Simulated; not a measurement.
**CsVBr3: the g tensor from first principles**

Aim: the g tensor that the resonance of CsVBr3 should show and the anisotropy of its spins, with the hyperfine coupling at the magnetic ion.

Method: DFT, PBE+U, plane-wave PAW, PAW set soft_2, collinear spin, scalar-relativistic.

### Step 1. The structure

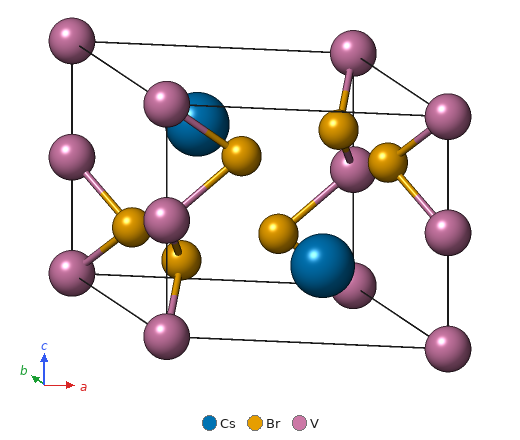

The cell as given, slightly off an axis (caesium blue, bromine orange, vanadium pink). Bonds to atoms that aren't drawn are left out. Some periodic images of atoms are drawn too.

The structure is an entry of the Crystallography Open Database.

The 2 V moments of the cell that is run start parallel. In a paramagnet exchange averages the ions' tensors into one line, which the cell's tensor stands for; it tells nothing where the spins pair up instead.

### Step 2. The main run

One collinear run gives the spin density, also at the nuclei; a second pass then couples the two spin channels by spin-orbit coupling for several directions of the moment, which gives orbital moments and direction energies. U = 3 eV on V is meant to offset the tendency of semilocal functionals to spread the spin.

Contents of input.yaml:

```yaml
crystal:
  lattice:
    - [7.57, 0.0, 0.0]
    - [-3.785, 6.5558123066, 0.0]
    - [0.0, 0.0, 6.32]
  atoms:
    - { symbol: Cs, position: [0.6666666667, 0.3333333333, 0.25] }
    - { symbol: Cs, position: [0.3333333333, 0.6666666667, 0.75] }
    - { symbol: Br, position: [0.3199999999, 0.16, 0.75] }
    - { symbol: Br, position: [0.16, 0.84, 0.25] }
    - { symbol: Br, position: [0.84, 0.6800000001, 0.75] }
    - { symbol: Br, position: [0.6800000001, 0.84, 0.25] }
    - { symbol: Br, position: [0.84, 0.16, 0.75] }
    - { symbol: Br, position: [0.16, 0.3199999999, 0.25] }
    - { symbol: V, position: [0.0, 0.0, 0.5], spin: 3.0 }
    - { symbol: V, position: [0.0, 0.0, 0.0], spin: 3.0 }
magnetization:
  spin_polarized: true
kpoints:
  mp_grid: { grid: [3, 3, 3] }
scf:
  lower_state_search: "off"
  occupations: { method: fermi_dirac, width: 0.01 }
hamiltonian:
  xc: pbe
  hubbard: [{ species: V, l: d, u_eff: 3 }]
output:
  efg:
    contact_densities: true
    quadrupole_moments_barn: { Cs: -0.00343, Br: 0.2579, V: -0.052 }
  forces: true
  eigenstates:
    nscf_kmesh: { grid: [3, 3, 3] }
    top_band: c139
    magnetocrystalline_anisotropy:
      directions:
# [... lines on directions and stored grids left out ...]
```

Started as:

```
$ dft run input.yaml --threads 2 --pin off --max-ram 5120MiB --backend cpu --events-out ev --progress --plain --runs-dir out
```

Numbers of over 12 decimals in the logs are rounded to 6 here.

The log of the run:

```text
[...]
Cs: output.efg is read without spin–orbit coupling, which moves field gradients at and beside such atoms by some per cent and up to a factor of two; PAW files take it under magnetization.noncollinear and magnetization.spin_orbit
Engine: dft, x86_64-unknown-linux-gnu
Pseudopotentials: kind: paw
Pseudopotential: Cs, paw, valence charge 9, recommended cutoff 420 eV (normal), Cs.paw
Pseudopotential: Br, paw, valence charge 7, recommended cutoff 420 eV (normal), Br.paw
Pseudopotential: V, paw, valence charge 13, recommended cutoff 420 eV (normal), V.paw
Functional definition: PBE
  parameter kappa = 0.804
  parameter beta = 0.066725
  exchange = pbe_x(kappa = kappa, mu = beta*pi^2/3)
  correlation = pbe_c(beta = beta)
Crystal: 10 atoms, lattice volume = 313.646 Å³
Basis set: ecut = 420 eV, 6177 PW (Γ), exchange–correlation on 108×108×90 points (8 copies of the dense FFT grid, shifted against one another)
Bands: 56, of which v1, the nominal top of the filled ones, is band 43 counted from 1 (42 counted from 0)
Symmetry: 24 space group operations
Space group: P63/mmc (ITA 194), of the structure as read, at distance tolerance 6.8e-5 Å
Magnetic group: BNS 194.263 (UNI 1493), of the structure as read, at distance tolerance 6.8e-5 Å
k-points: 6 of 27
Non-local potential: Cs, projectors of the file, l = 0: 3, l = 1: 2, l = 2: 2, l = 3: 2
Non-local potential: Br, projectors of the file, l = 0: 2, l = 1: 2, l = 2: 2
Non-local potential: V, projectors of the file, l = 0: 3, l = 1: 2, l = 2: 3, l = 3: 1
PAW form: soft (Blöchl's): semilocal exchange-correlation on the pseudo side does not see the compensation charge
PAW one-centre angular grid: Cs, 194 points (default); XC on 64 Gauss nodes
PAW one-centre angular grid: Br, 110 points (default); XC on 64 Gauss nodes
PAW one-centre angular grid: V, 590 points (default); XC on 64 Gauss nodes
Initial density: superposition of atomic densities (chi_scale 0.1, normalization cell, long waves kept (reshape's long-wave potential 0.00 eV rms))
Starting moments: Σ|m| = 6 μB on 2 of 10 sites
Initial wavefunctions: pseudopotential atomic-orbital guess
Functional: x = pbe(κ = 0.804, μ = 0.219515), c = pbe(β = 0.066725)
SCF iter   1: F=—  HF=-33882.117761 eV  |F-HF|=—  |Δ(HF+E_count)|=         —  Δρ=7.74e-2 (↑7.74e-2 ↓2.88e-2)  dr2=6.20e1  dr2_m=1.94e0  M=6.000 μB ∫|m|=8.820 μB  β_m=0.30  ethr=3.10e-3  ⟨swp⟩=10.7  Hψ=3077  notcnv=0
preconditioner: auto → Resta (q_TF=auto, 2.199 Å⁻¹)  ε∞=4.6  [insulator: Δε(μ)=0.445 eV  Ē_g=8.931 eV  σ=0.010 eV  W_gap=1.00  n_scr=58 (ndim 8)  ℏωp=17.0 eV  f_vac=0.000  D(μ)=0.00/eV (n_scr^D=0)  ε∞_Penn≈4.6]
spin=Collinear: Resta preconditioning applied to the charge; magnetization (m = ρ↑ − ρ↓) channel mixes plain (no charge-response kernel on spin).
SCF iter   2: F=—  HF=-33874.491130 eV  |F-HF|=—  |Δ(HF+E_count)|=    7.63e0  Δρ=2.26e-2 (↑2.26e-2 ↓7.88e-3)  dr2=1.80e0  dr2_m=3.54e-1  M=6.000 μB ∫|m|=6.879 μB  β_m=0.30  ethr=3.10e-3  ⟨swp⟩=3.8  Hψ=1619  notcnv=0  defer=70
Mixer restart at iter 2: flushing history
spin-set hold released at iteration 2 (the charge has settled, or the pull on large starting moments outlasts its swing): the magnetisation degrees of freedom join the quasi-Newton model from the next iteration; the mixer history was flushed
SCF iter   3: F=—  HF=-33874.994191 eV  |F-HF|=—  |Δ(HF+E_count)|=   5.03e-1  Δρ=1.64e-2 (↑1.64e-2 ↓5.71e-3)  dr2=9.66e-1  dr2_m=1.99e-1  M=6.000 μB ∫|m|=6.767 μB  β_m=0.65  ethr=2.10e-3  ⟨swp⟩=3.0  Hψ=896  notcnv=0  defer=59
SCF iter   4: F=—  HF=-33875.868177 eV  |F-HF|=—  |Δ(HF+E_count)|=   8.74e-1  Δρ=3.77e-3 (↑3.77e-3 ↓1.30e-3)  dr2=1.07e-1  dr2_m=1.05e-2  M=6.000 μB ∫|m|=6.396 μB  β_m=0.72  ethr=1.12e-3  ⟨swp⟩=4.1  Hψ=1486  notcnv=0  defer=60
SCF iter   5: F=—  HF=-33875.866987 eV  |F-HF|=—  |Δ(HF+E_count)|=   1.19e-3  Δρ=1.82e-3 (↑1.82e-3 ↓1.08e-3)  dr2=2.57e-2  dr2_m=9.54e-4  M=6.000 μB ∫|m|=6.356 μB  β_m=0.67  ethr=1.24e-4  ⟨swp⟩=3.6  Hψ=1458  notcnv=0  defer=74
SCF iter   6: F=—  HF=-33875.864577 eV  |F-HF|=—  |Δ(HF+E_count)|=   2.41e-3  Δρ=4.28e-4 (↑4.28e-4 ↓4.12e-4)  dr2=3.52e-3  dr2_m=1.03e-4  M=6.000 μB ∫|m|=6.333 μB  β_m=0.84  ethr=2.99e-5  ⟨swp⟩=3.3  Hψ=1258  notcnv=0  defer=74
SCF iter   7: F=—  HF=-33875.865756 eV  |F-HF|=—  |Δ(HF+E_count)|=   1.18e-3  Δρ=1.67e-4 (↑1.67e-4 ↓8.53e-5)  dr2=2.91e-4  dr2_m=9.77e-6  M=6.000 μB ∫|m|=6.317 μB  β_m=0.92  ethr=4.09e-6  ⟨swp⟩=2.8  Hψ=1092  notcnv=0  defer=74
SCF iter   8: F=—  HF=-33875.865862 eV  |F-HF|=—  |Δ(HF+E_count)|=   1.06e-4  Δρ=3.31e-5 (↑3.31e-5 ↓2.49e-5)  dr2=9.07e-6  dr2_m=4.43e-7  M=6.000 μB ∫|m|=6.316 μB  β_m=0.96  ethr=3.39e-7  ⟨swp⟩=2.1  Hψ=1006  notcnv=0  defer=74
SCF iter   9: F=—  HF=-33875.865787 eV  |F-HF|=—  |Δ(HF+E_count)|=   7.46e-5  Δρ=4.42e-6 (↑4.42e-6 ↓4.19e-6)  dr2=2.65e-7  dr2_m=1.93e-8  M=6.000 μB ∫|m|=6.317 μB  β_m=0.98  ethr=1.05e-8  ⟨swp⟩=2.1  Hψ=1064  notcnv=0  defer=74
iter 10 met the thresholds in force, and the SCF goes on: an eigenvalue changes by 0.75 meV, over its tolerance of 0.50 meV (output.eigenvalues, Limitations)
SCF iter  10: F=-33875.865788 eV  HF=-33875.865788 eV  |F-HF|=6.33e-9  |Δ(HF+E_count)|=   3.85e-7  Δρ=2.61e-6 (↑2.61e-6 ↓1.35e-6)  dr2=5.11e-8  dr2_m=2.52e-9  M=6.000 μB ∫|m|=6.317 μB  β_m=0.99  ethr=1.16e-10  ⟨swp⟩=19.1  Hψ=5453  notcnv=0
iter 11 met the thresholds in force, and the SCF goes on: an eigenvalue changes by 0.13 meV, over its tolerance of 0.06 meV (output.eigenvalues, Limitations)
SCF iter  11: F=-33875.865788 eV  HF=-33875.865788 eV  |F-HF|=5.75e-10  |Δ(HF+E_count)|=   2.21e-8  Δρ=7.16e-7 (↑7.16e-7 ↓2.47e-7)  dr2=2.85e-9  dr2_m=2.56e-10  M=6.000 μB ∫|m|=6.317 μB  β_m=1.00  ethr=5.94e-11  ⟨swp⟩=6.0  Hψ=3912  notcnv=0
Mixer restart at iter 11: flushing history
SCF iter  12: F=-33875.865788 eV  HF=-33875.865788 eV  |F-HF|=1.39e-8  |Δ(HF+E_count)|=   4.45e-9  Δρ=1.29e-6 (↑1.29e-6 ↓5.14e-7)  dr2=1.45e-8  dr2_m=5.20e-10  M=6.000 μB ∫|m|=6.317 μB  ethr=3.31e-12  ⟨swp⟩=5.2  Hψ=3565  notcnv=0
SCF 1 converged in 12 iterations: F = -33875.865788 eV  dr2 = 1.45e-8
  greatest PAW one-centre occupation: 1.000 electrons in one spin orbital (limit 2), on the V atom at site 9 (counted from 0), in its partial waves of l = 1
NSCF: frozen V_eff on 6 k-points
Magnetocrystalline anisotropy: 0 of 6 k-points coupled
Magnetocrystalline anisotropy: 6 of 6 k-points coupled
SCF converged after 12 iterations
an eigenvalue changed by more than its tolerance at an iteration that met the thresholds in force, so the SCF went on 2 times, its first undamped step at iteration 11: the last check found none over its tolerance
Magnetization: 6.0000 μB (46.0000 up, 40.0000 down)
Absolute magnetization: 6.3109 μB (∫|ρ↑−ρ↓|, with the PAW one-centre terms)
Spin contamination: 0.0312 ħ² per cell (⟨S²⟩ above its minimum at these occupations)
Per-site moments (μB) at R_I (Å): [(0.00126529, 1.561729), (0.00126529, 1.561729), (-0.00887754, 1.083346), (-0.00887754, 1.083346), (-0.00887754, 1.083346), (-0.00887754, 1.083346), (-0.00887754, 1.083346), (-0.00887754, 1.083346), (2.565871, 1.083346), (2.565871, 1.083346)]
Free energy (F): -33875.865788 eV
Harris-Foulkes:  -33875.865788 eV  (|F-HF|=1.39e-8)
Internal energy: -33875.865788 eV  (E = F + TS)
E sigma→0 (E₀):  -33875.865788 eV
Fermi energy:    6.437037 eV
[...]
--- Forces (eV/Å), atoms counted from 1 ---
  atom   1  Cs    -0.00000000     0.00000000     0.00000000
  atom   2  Cs    -0.00000000    -0.00000000     0.00000000
  atom   3  Br     0.30336319     0.17514682     0.00000000
  atom   4  Br     0.30336319    -0.17514682     0.00000000
  atom   5  Br     0.00000000    -0.35029364     0.00000000
  atom   6  Br    -0.30336319    -0.17514682     0.00000000
  atom   7  Br    -0.30336319     0.17514682     0.00000000
  atom   8  Br     0.00000000     0.35029364     0.00000000
  atom   9  V     -0.00000000     0.00000000     0.00000000
  atom  10  V     -0.00000000    -0.00000000     0.00000000
  max |Σ_I F_I| component: 5.55e-17 eV/Å
--- PAW observables at the nuclei: V_zz in 10²¹ V/m², potentials from the cell's mean, atoms counted from 1 ---
  atom   1  Cs V_zz =    +2.905748   η = 0.0000   by run symmetry: allowed   C_q = -0.2410 MHz
            electrostatic potential = -9373.907864 V   contact ρ = 1900601.168966 e/Å³   contact ρ_s (e/Å³): all electrons +0.080809, valence +0.079595
  atom   2  Cs V_zz =    +2.905748   η = 0.0000   by run symmetry: allowed   C_q = -0.2410 MHz
            electrostatic potential = -9373.907864 V   contact ρ = 1900601.168966 e/Å³   contact ρ_s (e/Å³): all electrons +0.080809, valence +0.079595
[...]
atom   5  Br V_zz =   -13.302823   η = 0.5667   by run symmetry: allowed   C_q = -82.9563 MHz
            electrostatic potential = -4907.456408 V   contact ρ = 293238.227295 e/Å³   contact ρ_s (e/Å³): all electrons +0.013861, valence +0.033604
[...]
atom   8  Br V_zz =   -13.302823   η = 0.5667   by run symmetry: allowed   C_q = -82.9563 MHz
            electrostatic potential = -4907.456408 V   contact ρ = 293238.227295 e/Å³   contact ρ_s (e/Å³): all electrons +0.013861, valence +0.033604
  atom   9  V  V_zz =    -0.606075   η = 0.0000   by run symmetry: allowed   C_q = +0.7621 MHz
            electrostatic potential = -2688.389389 V   contact ρ = 65990.333003 e/Å³   contact ρ_s (e/Å³): all electrons -2.083245, valence +2.146951
  atom  10  V  V_zz =    -0.606075   η = 0.0000   by run symmetry: allowed   C_q = +0.7621 MHz
            electrostatic potential = -2688.389389 V   contact ρ = 65990.333003 e/Å³   contact ρ_s (e/Å³): all electrons -2.083245, valence +2.146951
--- Band table (eV; the first three rows and the last of 12) ---
[...]
Occupation matrices written to <dir>
```

Elapsed: 2.5 min, on 2 threads of Intel Xeon Platinum 8488C (Sapphire Rapids), shared host; peak memory 1.2 GiB.

The cell carries 6.00 μB, S = 3/2 on each ion. V (atom 9) has 6 Br at 2.63 Å round it and 2.57 μB in its sphere.

The spin-orbit pass, by direction of the magnetisation (its table summed over the atoms):

| direction | energy (meV) | orbital moment (μB) | on atom 9 (μB) |
| --- | --- | --- | --- |
| [1 0 0] | 0.0000 | -0.0272 | -0.0114 |
| [0 1 0] | 0.0000 | -0.0272 | -0.0114 |
| [0 0 1] | -0.0915 | -0.0343 | -0.0156 |
| [1 1 0] | 0.0000 | -0.0272 | -0.0114 |
| [1 0 1] | -0.0458 | -0.0308 | -0.0135 |
| [0 1 1] | -0.0458 | -0.0308 | -0.0135 |
| [1 1 1] | -0.0305 | -0.0296 | -0.0128 |

With g(n) = 2.0023 + L(n)/S, L and S summed over the cell's ions (S = 3), fitted to a symmetric tensor and averaged over the point group, the principal values are:

| g | axis x | axis y | axis z |
| --- | --- | --- | --- |
| 1.9909 | 0.00 | 0.00 | 1.00 |
| 1.9932 | 0.00 | 1.00 | 0.00 |
| 1.9933 | 1.00 | 0.00 | 0.00 |

The direction energies per ion, fitted to a tensor and divided by S(S − 1/2), give D = -0.246 cm⁻¹ (-7.38 GHz).

Isotropic hyperfine couplings from the spin density at the nuclei:

| atom | nucleus | atoms with this value | A_iso (MHz) |
| --- | --- | --- | --- |
| 9 | ⁵¹V | 2 | -121.0 |
| 1 | ¹³³Cs | 2 | 2.4 |
| 3 | ⁸¹Br | 6 | 0.8 |

The ion's own value rests on core polarisation and comes out too small in this program at this level.

### Step 3. Levels and settings side by side

No level is known beforehand to be right for these quantities, so the functional, U and numerical settings are varied. All functionals run on PAW datasets made for PBE. Left out: LDA, where the moment isn't a whole number.

Times are on 2 threads of Intel Xeon Platinum 8488C (Sapphire Rapids), shared host.

| run | mesh | time | moment (μB) | g₁ | g₂ | g₃ | D (MHz) | A_iso ⁵¹V (MHz) | A_iso ¹³³Cs (MHz) |
| --- | --- | --- | --- | --- | --- | --- | --- | --- | --- |
| PBE+U V 3 eV | 3×3×3 | 2.5 min | 3.00 | 1.9909 | 1.9932 | 1.9933 | -7376 | -121.0 | 2.4 |
| PBE | 3×3×3 | 2.5 min | 3.00 | 1.9960 | 1.9989 | 1.9989 | -17573 | -120.2 | 3.7 |
| r2SCAN | 3×3×3 | 84 s | 3.00 | 1.9970 | 1.9985 | 1.9985 | -6182 | -109.1 | 2.6 |
| PBE+U V 3 eV, coarser mesh | 2×2×2 | 2.3 min | 3.00 | 1.9910 | 1.9932 | 1.9932 | -7109 | -121.0 | 2.3 |

### Step 4. A run with a fault

One setting is now spoilt on purpose, to see whether the program objects and how far the results move.

input.yaml: that of step 2 with these lines changed.

```diff
@@ -37 +37,3 @@
 # [... lines on directions and stored grids left out ...]
+basis:
+  ecutwfc: 200
```

The log of the run:

```text
Warning: basis.ecutwfc = 200 eV is below the records' recommended 420 eV, and the density's cutoff is lower with it unless basis.ecutrho_ratio is high enough to keep the records' density cutoff: compare with a run at a higher cutoff
[...]
Crystal: 10 atoms, lattice volume = 313.646 Å³
Basis set: ecut = 200 eV, 2013 PW (Γ), exchange–correlation on 72×72×60 points (8 copies of the dense FFT grid, shifted against one another)
Bands: 56, of which v1, the nominal top of the filled ones, is band 43 counted from 1 (42 counted from 0)
[... 1 set-up line as in the run before ...]
[...]
k-points: 6 of 27
[...]
Starting moments: Σ|m| = 6 μB on 2 of 10 sites
[...]
atom   2  Cs    -0.00000000    -0.00000000     0.00000000
  atom   3  Br     0.28174454     0.16266529     0.00000000
  atom   4  Br     0.28174454    -0.16266529     0.00000000
  atom   5  Br     0.00000000    -0.32533057     0.00000000
  atom   6  Br    -0.28174454    -0.16266529     0.00000000
  atom   7  Br    -0.28174454     0.16266529     0.00000000
  atom   8  Br     0.00000000     0.32533057     0.00000000
  atom   9  V     -0.00000000     0.00000000     0.00000000
  atom  10  V     -0.00000000    -0.00000000     0.00000000
  max |Σ_I F_I| component: 1.11e-16 eV/Å
[...]
atom   2  Cs V_zz =    +2.805164   η = 0.0000   by run symmetry: allowed   C_q = -0.2327 MHz
[...]
atom   9  V  V_zz =    -0.293920   η = 0.0000   by run symmetry: allowed   C_q = +0.3696 MHz
[...]
atom  10  V  V_zz =    -0.293920   η = 0.0000   by run symmetry: allowed   C_q = +0.3696 MHz
[...]
--- Band table (eV; the first three rows and the last of 12) ---
[...]
Occupation matrices written to <dir>
[key lines of the parts left out:]
SCF converged after 12 iterations
Magnetization: 6.0000 μB (46.0000 up, 40.0000 down)
Free energy (F): -33856.176733 eV
Fermi energy:    6.143311 eV
```

It took 1.9 min on 2 threads; peak memory 0.67 GiB; 3.4 min of CPU time.

The run ends with a warning (cutoff below recommended, gradients without spin orbit), and it is unsound (the cutoff lies far under what the files want): g averages 2.0006 against 1.9925 and A_iso on V (atom 9) is -131.4 MHz against -121.0. The fix: keep the cutoff that the datasets recommend.

### Step 5. Summary of results

| Quantity | Value |
| --- | --- |
| spin | S = 3/2 on V (as for V²⁺ d³), 6 Br at 2.63 Å |
| g | ⊥ 1.9933, ∥ 1.9909 |
| D | -0.246 cm⁻¹ (-7.38 GHz) |
| A_iso on V, atom 9 | -121.0 MHz (⁵¹V) |
| A_iso on Cs, atom 1 | 2.4 MHz (¹³³Cs), unsettled: 2.3 to 3.7 over the runs |
| A_iso on Br, atom 3 | 0.8 MHz (⁸¹Br), unsettled: 0.8 to 7.5 over the runs |

**Reading.** As a paramagnet of local spins, CsVBr3 has S = 3/2 on each ion and g = ⊥ 1.9933, ∥ 1.9909, with D = -0.246 cm⁻¹ (-7.38 GHz) (PBE+U V 3 eV); the run puts the contact coupling on V at -121 MHz. The shift is negative: in a shell less than half full the orbital moment opposes the spin. D < 0: the spin prefers the main axis. The mean g shift is -0.004 at U = 0 eV and -0.010 at U = 3 eV. The run with coarser mesh moves g by 0.0001. Over the levels the principal g values move by up to 0.0061. Over the levels whose D holds up it spans -0.586 cm⁻¹ (-17.6 GHz) to -0.206 cm⁻¹ (-6.18 GHz). Orbital moments are counted in the atomic spheres alone. The contact coupling of a d ion comes from core polarisation, which the runs underestimate, at times by more than half, by the functional and perhaps by the program's treatment of the core; the orbital part of the hyperfine coupling isn't included. Contact couplings are scalar-relativistic, without spin-orbit terms, which matters on the heavy nuclei. The parallel pattern is a device, not a claim about the crystal's order. In it the couplings also hold the fields sent by neighbouring ions, which cancel in part in other patterns, so they aren't those of a dilute ion. In a concentrated magnet the direction energies also hold anisotropic exchange, and the dipolar anisotropy, which can be as large as this, is left out, so the crystal's easy axis can differ.

[Logs are printed without paths, hosts, clocks, repeated set-up lines and the standing remarks that a program may print on its own settings, such as how far it seeks lower states.]

[Hosts, paths, dates, database ids (printed as entryN), source tags and the programs' standing remarks are cut or masked in the printed files.]

[A later check with an all-electron program, on Mn²⁺ in one crystal, gave about the same coupling, so for Mn the shortfall against experiment is probably not the program's treatment of the core; other ions were not checked so.]
